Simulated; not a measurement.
# Polarisability and absorbance of two-dimensional GaS (model structure), part 2 of 2

A sheet has no bulk dielectric constant, so the results for GaS (model structure) are given per area. The structure is a model built here, which may or may not match a known phase.

DFT, PBE, plane-wave PAW, default files, scalar-relativistic, independent-particle optical response without local fields.

So far: The structure; Relaxation.

## 3. Ground state and bands

The self-consistent density comes first; it also tells whether there is a gap, which decides the occupations and the need for a Drude term.

This step: DFT, PBE, plane-wave PAW, default files, scalar-relativistic, ground state.

The cell differs from the one that the last finished run ended in (c 32.819 → 19.640 Å).

The input, input.yaml:

```yaml
crystal:
  lattice:
    - [6.2854612268, -8.9e-09, 0.0]
    - [3.142730616, 1.8144563612, 0.0]
    - [0.0, 0.0, 19.64]
  atoms:
    - { symbol: Ga, position: [0.6666666667, 0.0, 0.4370866701] }
    - { symbol: Ga, position: [0.6666666667, 0.0, 0.5629133299] }
    - { symbol: S, position: [0.0, 0.0, 0.3819234799] }
    - { symbol: S, position: [0.0, 0.0, 0.6180765201] }
kpoints:
  mp_grid: { grid: [14, 14, 1] }
  band_path:
    path:
      - [0.0, 0.0, 0.0]
      - [-0.5, -0.5, 0.0]
      - [0.0, -0.33333333, 0.0]
      - [0.0, 0.0, 0.0]
    npoints: 20
scf:
  occupations: { method: fermi_dirac, width: 0.05 }
  n_extra_bands: 8
hamiltonian:
  xc: pbe
  pseudopotentials: { kind: paw }
output:
  forces: true
  stress: true
  populations: true
  write_bands: true
```

On the command line:

```sh
$ dft run input.yaml --threads 4 --pin off --max-ram 8192MiB --backend cpu --events-out ev --progress --plain --runs-dir out
```

Numbers of over 12 decimals in the logs are rounded to 6 here.

Log:

```text
[...]
Crystal: 4 atoms, lattice volume = 223.988 Å³
Basis set: ecut = 420 eV, 4325 PW (Γ), exchange–correlation on 90×50×270 points (8 copies of the dense FFT grid, shifted against one another)
Bands: 27, of which v1, the nominal top of the filled ones, is band 19 counted from 1 (18 counted from 0)
Symmetry: 12 space group operations
[...]
k-points: 24 of 196 (time reversal used)
[...]
SCF iter   1: F=—  HF=-9372.796370 eV  |F-HF|=—  |Δ(HF+E_count)|=         —  Δρ=1.08e-3  dr2=2.68e-3  ethr=1.77e-3  ⟨swp⟩=6.7  Hψ=3320  notcnv=0  defer=9
[...]
SCF iter   8: F=-9372.795025 eV  HF=-9372.795025 eV  |F-HF|=1.06e-9  |Δ(HF+E_count)|=   9.50e-8  Δρ=3.66e-7  dr2=2.32e-10  ethr=1.89e-11  ⟨swp⟩=5.3  Hψ=2371  notcnv=0
SCF 1 converged in 8 iterations: F = -9372.795025 eV  dr2 = 2.32e-10
[...]
NSCF: frozen V_eff on 61 k-points
SCF converged after 8 iterations
an eigenvalue changed by more than its tolerance at an iteration that met the thresholds in force, so the SCF went on 1 time: the last check found none over its tolerance
Free energy (F): -9372.795025 eV
[...]
Internal energy: -9372.795025 eV  (E = F + TS)
E sigma→0 (E₀):  -9372.795025 eV
Fermi energy:    -0.389292 eV
[...]
--- Forces (eV/Å), atoms counted from 1 ---
  atom   1  Ga     0.00000000    -0.00000000    -0.00087678
  atom   2  Ga     0.00000000    -0.00000000     0.00087678
  atom   3  S     -0.00000000     0.00000000     0.00025527
  atom   4  S     -0.00000000     0.00000000    -0.00025527
  max |Σ_I F_I| component: 3.70e-17 eV/Å
--- Stress (GPa, compression-positive) ---
        0.000318      -0.000000       0.000000
       -0.000000       0.000318       0.000000
        0.000000       0.000000       0.000866
  P = ⅓ Tr σ = 0.0005 GPa (0.005 kbar)
--- Band table (eV; the first three rows and the last of 24) ---
  k-point 0: bands = [... 15 lower, -2.5625, -2.4666, -2.4666, -1.7489, 0.7230, 1.8200, 3.6054, 3.6054, ... 4 higher]
  k-point 1: bands = [... 15 lower, -3.3081, -2.8173, -2.6904, -1.6496, 1.4490, 2.4908, 3.0075, 3.9014, ... 4 higher]
  k-point 2: bands = [... 15 lower, -3.8538, -3.5821, -3.3583, -1.7178, 2.1147, 2.1622, 3.2765, 4.1567, ... 4 higher]
  k-point 23: bands = [... 15 lower, -3.6862, -3.6181, -3.4217, -2.2211, 0.9934, 1.3380, 3.3590, 3.4666, ... 4 higher]
--- Löwdin populations: 4 sites ---
  site symbol       q [e]
     0     Ga     12.8295
     1     Ga     12.8295
     2      S      6.0968
     3      S      6.0968
  spilling = 0.003877 (of n_electrons = 38.000000)
```

Wall time 6.5 s (4 threads of Arm Neoverse V2, shared host); peak memory 0.62 GiB.

Reading the cycles: dr2 is the Hartree energy of the density residual (eV), the measure of convergence; HF is the Harris–Foulkes estimate of the energy, which meets the free energy F at convergence.

Numbers from this step:

```
free energy                  : -9372.7950 eV
Fermi energy                 : -0.3893 eV
gap by band count            : 2.369 eV
electrons                    : 38
symmetry operations          : 12
gap on the k-mesh            : 2.369 eV
gap on the path              : 2.365 eV
least direct gap on the path : 2.472 eV
```

There is a gap, 2.37 eV on the path, so no carriers' term is needed.

The electronic bands at the labelled points (eV, zero at the Fermi level; v1 is the highest filled band, c1 the lowest empty one):

| point | v4 | v3 | v2 | v1 | c1 | c2 | c3 | c4 |
| --- | --- | --- | --- | --- | --- | --- | --- | --- |
| Γ | -2.17 | -2.08 | -2.08 | -1.36 | 1.11 | 2.21 | 4.00 | 4.00 |
| M | -3.42 | -3.21 | -3.07 | -2.44 | 1.23 | 1.41 | 3.35 | 3.57 |
| K | -4.96 | -3.43 | -2.81 | -2.60 | 1.51 | 2.50 | 3.71 | 4.54 |
| Γ | -2.17 | -2.08 | -2.08 | -1.36 | 1.11 | 2.21 | 4.00 | 4.00 |

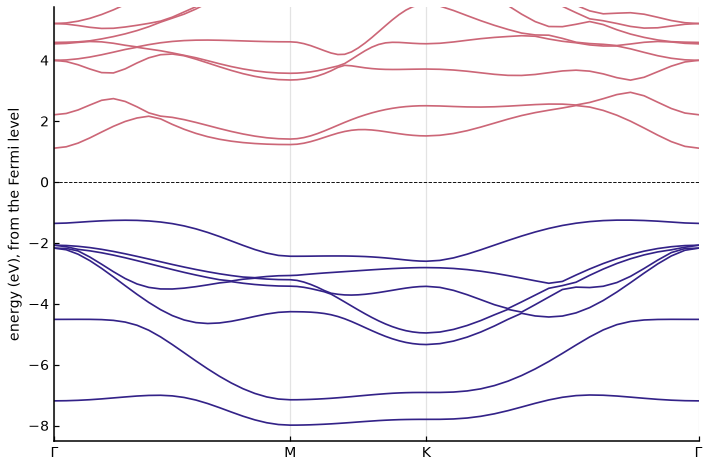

Electronic bands along the path; lines of filled and empty bands in two colours.

## 4. Spectrum

With the density converged, the vertical transitions are summed over the zone.

This step: DFT, PBE, plane-wave PAW, default files, scalar-relativistic, independent-particle optical response without local fields.

input.yaml, the sections that differ from step 3:

```yaml
kpoints:
  mp_grid: { grid: [14, 14, 1] }
scf:
  occupations: { method: fixed }
output:
  optics:
    e_range: [0, 10]
    de: 0.05
    sigma: 0.1
    nscf_kmesh: { grid: [27, 27, 1] }
    bands: { spectra_wanted_up_to: 10 }
# crystal, hamiltonian: as in step 3
```

Log:

```text
[...]
Crystal: 4 atoms, lattice volume = 223.988 Å³
Basis set: ecut = 420 eV, 4325 PW (Γ)
Bands: 23, of which v1, the nominal top of the filled ones, is band 19 counted from 1 (18 counted from 0)
Symmetry: 12 space group operations
[...]
k-points: 24 of 196 (time reversal used)
[...]
SCF iter   1: F=—  HF=-9372.796601 eV  |F-HF|=—  |Δ(HF+E_count)|=         —  Δρ=1.09e-3  dr2=2.68e-3  ethr=1.77e-3  ⟨swp⟩=5.5  Hψ=2231  notcnv=0  defer=48
[...]
SCF iter   9: F=-9372.795212 eV  HF=-9372.795212 eV  |F-HF|=1.09e-11  |Δ(HF+E_count)|=  2.98e-10  Δρ=4.87e-8  dr2=5.30e-12  ethr=1.00e-12  ⟨swp⟩=6.8  Hψ=3083  notcnv=0
SCF 1 converged in 9 iterations: F = -9372.795212 eV  dr2 = 5.30e-12
[...]
output.optics: what the bands over the 44 summed would add to eps1, eps2 and the energy-loss function is held between a lower and an upper bound (9 Lanczos steps). eps1, eps2 and their loss function (loss_summed_bands) are given on every row as the summed bands alone make them. Along an axis, on a row where the two bounds hold the loss function to about 1 % of the greater of itself and 0.5 % of |1/eps|, its cell (loss_completed) is given, with the completed eps1 and eps2 that it is formed of (a cell that is left empty reads nan in the table and null in the record). The two bounds hold it so along every axis on all 201 rows up to 10.000 eV. [rest of the remark cut]
SCF converged after 9 iterations
Free energy (F): -9372.795212 eV
[...]
Internal energy: -9372.795212 eV  (E = F + TS)
E sigma→0 (E₀):  -9372.795212 eV
Fermi energy:    -1.646082 eV
[...]
--- Band table (eV; the first three rows and the last of 24) ---
  k-point 0: bands = [... 15 lower, -2.5624, -2.4666, -2.4666, -1.7489, 0.7231, 1.8200, 3.6055, 3.6055]
  k-point 1: bands = [... 15 lower, -3.3081, -2.8173, -2.6904, -1.6496, 1.4490, 2.4908, 3.0075, 3.9013]
  k-point 2: bands = [... 15 lower, -3.8538, -3.5821, -3.3583, -1.7178, 2.1147, 2.1622, 3.2766, 4.1568]
  k-point 23: bands = [... 15 lower, -3.6862, -3.6181, -3.4217, -2.2211, 0.9934, 1.3381, 3.3590, 3.4666]
```

Elapsed: 44 s, on 4 threads; peak memory 1.5 GiB; 2.9 min of CPU time.

Numbers from this step:

| Item | Value |
| --- | --- |
| static polarisability along x | 3.999 Å |
| onset (0.5 % absorbance, or the direct gap if higher) | 3.051 eV |
| strongest absorbance peak | 4.811 eV |
| peak absorbance | 31.40 % |
| least direct gap on the mesh | 2.472 eV |
| bands summed | 44 |
| spectra valid up to | 14.42 eV |
| program's estimate of the k-sum error in Im epsilon | 0.86 % |
| electrons in the f-sum | 16.46 |

The absorbance of the free sheet, E ∥ x or y has structure finer than the step of the table below, so its rows give means over 0.5 eV, whole bins alone (the curve runs from 0 to 10 eV). Peaks (eV: height): 4.05: 13.6, 4.80: 31.4, 7.05: 20.2.

The absorbance of the free sheet, E ∥ x or y by photon energy; means over each step:

| photon energy (eV) | absorbance of the free sheet, E ∥ x or y (%) |
| --- | --- |
| 2.5 | 0 |
| 3.0 | 1.20 |
| 3.5 | 6.43 |
| 4.0 | 10.1 |
| 4.5 | 13.8 |
| 5.0 | 29.1 |
| 5.5 | 21.9 |
| 6.0 | 17.0 |
| 6.5 | 14.7 |
| 7.0 | 19.1 |
| 7.5 | 17.5 |
| 8.0 | 12.1 |
| 8.5 | 9.72 |
| 9.0 | 9.22 |
| 9.5 | 6.82 |

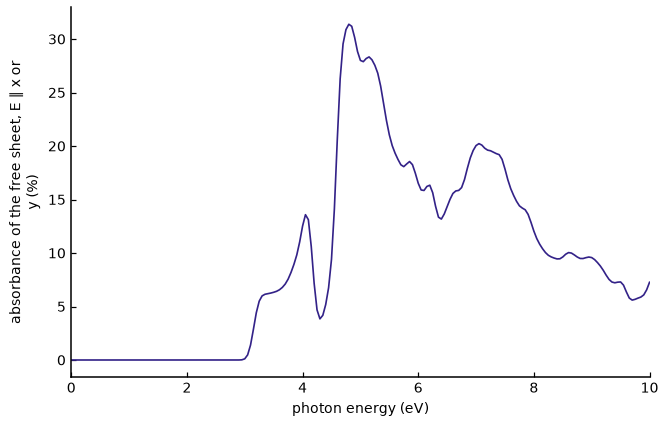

Absorbance of the free sheet, E ∥ x or y against photon energy.

The Im polarisability per area, E ∥ x or y has structure finer than the step of the table below, so its rows give means over 0.5 eV, whole bins alone (the curve runs from 0 to 10 eV). Peaks (eV: height): 4.05: 6.17, 4.80: 16.0, 7.05: 5.75.

Table of Im polarisability per area, E ∥ x or y by photon energy; means over each step:

| photon energy (eV) | Im polarisability per area, E ∥ x or y (Å) |
| --- | --- |
| 2.5 | 0 |
| 3.0 | 0.623 |
| 3.5 | 3.11 |
| 4.0 | 4.50 |
| 4.5 | 6.38 |
| 5.0 | 13.6 |
| 5.5 | 8.33 |
| 6.0 | 5.46 |
| 6.5 | 4.20 |
| 7.0 | 5.38 |
| 7.5 | 4.53 |
| 8.0 | 2.76 |
| 8.5 | 2.00 |
| 9.0 | 1.79 |
| 9.5 | 1.22 |

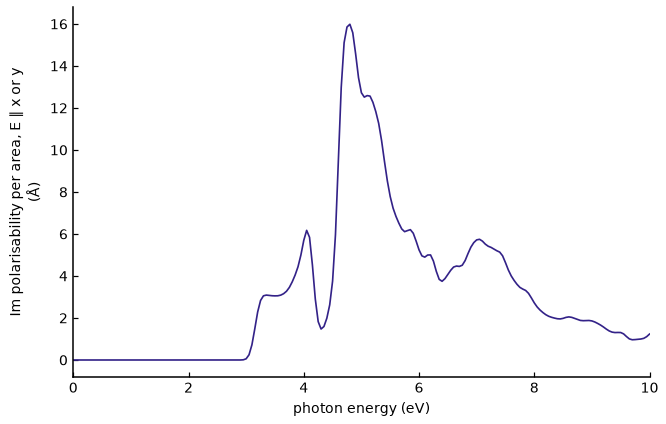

Im polarisability per area, E ∥ x or y against photon energy.

Table of Re polarisability per area, E ∥ x or y by photon energy:

| photon energy (eV) | Re polarisability per area, E ∥ x or y (Å) |
| --- | --- |
| 0 | 4.00 |
| 1 | 4.16 |
| 2 | 4.76 |
| 3 | 7.29 |
| 4 | 7.28 |
| 5 | 1.40 |
| 6 | -2.47 |
| 7 | -1.14 |
| 8 | -3.35 |
| 9 | -2.28 |
| 10 | -1.31 |

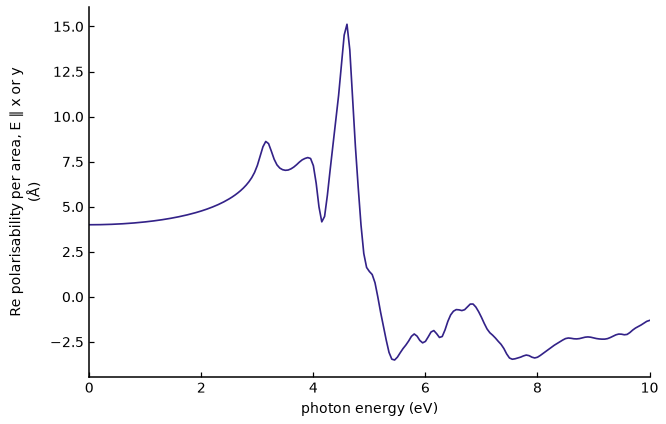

Re polarisability per area, E ∥ x or y against photon energy.

## 5. Static response with local fields

Perturbation theory gives the static response with local fields and the functional's kernel, and it needs no empty bands.

This step: DFT, PBE, plane-wave PAW, default files, scalar-relativistic, static field response by perturbation theory with local fields.

input.yaml, the sections that differ from step 4:

```yaml
crystal:
  lattice:
    - [6.2854612268, -8.9e-09, 0.0]
    - [3.142730616, 1.8144563612, 0.0]
    - [0.0, 0.0, 19.64]
  atoms:
    - { symbol: Ga, position: [0.6666666667, 0.0, 0.4370866701] }
    - { symbol: Ga, position: [0.6666666667, 0.0, 0.5629133299] }
    - { symbol: S, position: [0.0, 0.0, 0.3819234799] }
    - { symbol: S, position: [0.0, 0.0, 0.6180765201] }
  periodic: [true, true, false]
dielectric: {}
# kpoints, scf, hamiltonian: as in step 4
# output: removed
```

Log:

```text
[...]
Warning: crystal.symmetry: narrowed to the stabiliser of the run's FFT grids — unitary ops 12 → 6. A dielectric: run reduces its k-points by its symmetry operations and, unless it solves one direction alone, fills in the field directions that it does not solve by them, which is exact only for operations that map its FFT grids onto themselves: under any other, a row that it fills in would bear another direction's share of the grids' error, or an atom's Born charges a like atom's. Excluded: 6 operations. The run can therefore solve more perturbations, solve them on more k-points, or both, and cost more. [rest of the remark cut]
[...]
Crystal: 4 atoms, lattice volume = 377.223 Å³
Basis set: ecut = 420 eV, 7263 PW (Γ), exchange–correlation on 150×50×450 points (8 copies of the dense FFT grid, shifted against one another)
Bands: 23, of which v1, the nominal top of the filled ones, is band 19 counted from 1 (18 counted from 0)
Symmetry: 12 space group operations
k-points: 57 of 196 (irreducible under 2 space group operations, time reversal used)
[...]
SCF iter   1: F=—  HF=-9372.794514 eV  |F-HF|=—  |Δ(HF+E_count)|=         —  Δρ=8.39e-4  dr2=2.83e-3  ethr=1.77e-3  ⟨swp⟩=6.5  Hψ=6816  notcnv=0  defer=114
[...]
SCF iter   9: F=-9372.795034 eV  HF=-9372.795034 eV  |F-HF|=1.49e-10  |Δ(HF+E_count)|=   2.36e-9  Δρ=5.90e-8  dr2=1.16e-11  ethr=1.00e-12  ⟨swp⟩=12.5  Hψ=6583  notcnv=0
SCF 1 converged in 9 iterations: F = -9372.795034 eV  dr2 = 1.16e-11
[...]
DFPT response loops at Γ: preconditioner auto → none (the input reference at scf.mixing.eps_inf says where Resta's filter doesn't serve); β = 0.50; Broyden in place of MSR1
── the response to a field inside a basis, on 14×14×1 k-points: an SCF that follows is theirs, and a resumed run solves both again ──
Bands: 20, of which v1, the nominal top of the filled ones, is band 19 counted from 1 (18 counted from 0)
k-points: 56 of 196 (irreducible under 2 space group operations, time reversal used)
[...]
Eigensolver: Dense (56 Hₖ)
SCF iter   1: F=—  HF=-9372.785667 eV  |F-HF|=—  |Δ(HF+E_count)|=         —  Δρ=1.02e-4  dr2=1.43e-5  ethr=1.00e-1
[...]
SCF iter   4: F=-9372.785669 eV  HF=-9372.785669 eV  |F-HF|=4.71e-8  |Δ(HF+E_count)|=   1.00e-6  Δρ=2.31e-6  dr2=6.59e-8  ethr=2.41e-9
SCF 1 converged in 4 iterations: F = -9372.785669 eV  dr2 = 6.59e-8
[...]
SCF converged after 9 iterations
Free energy (F): -9372.795034 eV
[...]
Internal energy: -9372.795034 eV  (E = F + TS)
E sigma→0 (E₀):  -9372.795034 eV
Fermi energy:    -6.236646 eV
[...]
--- Band table (eV; the first three rows and the last of 57) ---
  k-point 0: bands = [... 15 lower, -7.1530, -7.0572, -7.0572, -6.3394, -3.8675, -2.7706, -0.9851, -0.9851]
  k-point 1: bands = [... 15 lower, -7.8986, -7.4079, -7.2809, -6.2401, -3.1416, -2.0998, -1.5829, -0.6890]
  k-point 2: bands = [... 15 lower, -8.4444, -8.1727, -7.9489, -6.3084, -2.4759, -2.4284, -1.3139, -0.4353]
  k-point 56: bands = [... 15 lower, -8.4716, -8.0424, -7.8443, -6.3494, -2.8843, -2.6929, -0.8694, -0.6586]
--- Dielectric response (ions clamped): 3 representative field directions + reference, inside a basis on a mesh of 196 k-points (Σ response iterations 21) ---
  ε∞ (high-frequency dielectric tensor):
        2.391902     0.000000     0.000000
        0.000000     2.391902     0.000000
        0.000000     0.000000     1.191219
  α∞ (the layer's polarisability for a field applied outside it; Å, Gaussian; ε∞ is over the cell's 33.076 Å):
        3.663643     0.000000     0.000000
        0.000000     3.663643     0.000000
        0.000000     0.000000     0.503309
  Born effective charges Z* (e; rows j = field, columns β = displacement):
    site 0:
         2.30511   -0.00000   -0.00000
        -0.00000    2.30511   -0.00000
         0.00000    0.00000    0.19236
    site 1:
         2.30511   -0.00000    0.00000
        -0.00000    2.30511    0.00000
        -0.00000   -0.00000    0.19236
    site 2:
        -2.30511    0.00000   -0.00000
         0.00000   -2.30511    0.00000
        -0.00000   -0.00000   -0.19236
    site 3:
        -2.30511    0.00000    0.00000
        -0.00000   -2.30511   -0.00000
         0.00000    0.00000   -0.19236
  Z* charge neutrality: 1.468e-3 e pre-enforcement
  solved inside a basis spanned on kpoints, on 14×14×1 k-points, its susceptibility summed on 14×20×1: ε∞ is read to err by 6.7e-3, Z* by 1.5e-2 e (field_mesh: kpoints solves on kpoints); Z* is corrected for what the basis lacks
```

It took 1.9 min on 4 threads; peak memory 2.8 GiB; 7.4 min of CPU time.

This step gave:

| Property | Result |
| --- | --- |
| static polarisability along x | 3.664 Å |

Polarisability per area with local fields (Å):

```
3.66 0.00 0.00
0.00 3.66 0.00
0.00 0.00 0.50
```

Diagonal elements. Born, by row:

| atom | Z*xx (e) | Z*yy (e) | Z*zz (e) |
| --- | --- | --- | --- |
| Ga1 | 2.305 | 2.305 | 0.192 |
| Ga2 | 2.305 | 2.305 | 0.192 |
| S3 | -2.305 | -2.305 | -0.192 |
| S4 | -2.305 | -2.305 | -0.192 |

The principal values of the polarisability per area with local fields are 0.50, 3.66 and 3.66 Å.

## 6. Outcome

```json
{
 "gap on the path": "2.37 eV",
 "least direct gap on the path": "2.47 eV",
 "static polarisability along x": "4.00 Å",
 "onset (0.5 % absorbance, or the direct gap if higher)": "3.05 eV",
 "strongest absorbance peak": "4.81 eV",
 "peak absorbance": "31.4 %",
 "static polarisability along x (static response with local fields)": "3.66 Å"
}
```

In words: At this level (PBE, independent particles) the GaS sheet has a static in-plane polarisability of 4.00 Å (3.66 Å with local fields) and absorbs 0.0 % of green light at normal incidence. The gap is indirect (2.37 eV), so absorption without phonons can begin only at the direct gap of 2.47 eV. The absorbance passes 0.5 % only at 3.05 eV, 0.58 eV above the least direct gap: the lowest transitions are weak or forbidden for this polarisation, or few states take part. In the base run the highest peak of the absorbance is 31.4 % of normally incident light, at 4.81 eV (E ∥ x, up to 10 eV). With local fields and the functional's kernel the static response is 3.66 against 4.00 for independent particles (-8 %). In the base spectrum excitons and phonon-assisted transitions are missing, and so are local fields; PBE gaps are as a rule too small, which pulls the onset down and the polarisability up. In the base run ε includes the program's bounded estimate of what the bands above those summed add. In the base run the cell is 19.6 Å high, and the in-plane polarisability is (ε − 1) times that height over 4π; a run in another cell uses its own height. Besides steps told in other documents, this task had 1 step that the program refused or didn't finish; those not told in a step above aren't shown.

[Logs are printed without paths, hosts, clocks, repeated set-up lines and the standing remarks that a program may print on its own settings, such as how far it seeks lower states.]

[Hosts, paths, dates, database ids (printed as entryN), source tags and the programs' standing remarks are cut or masked in the printed files.]
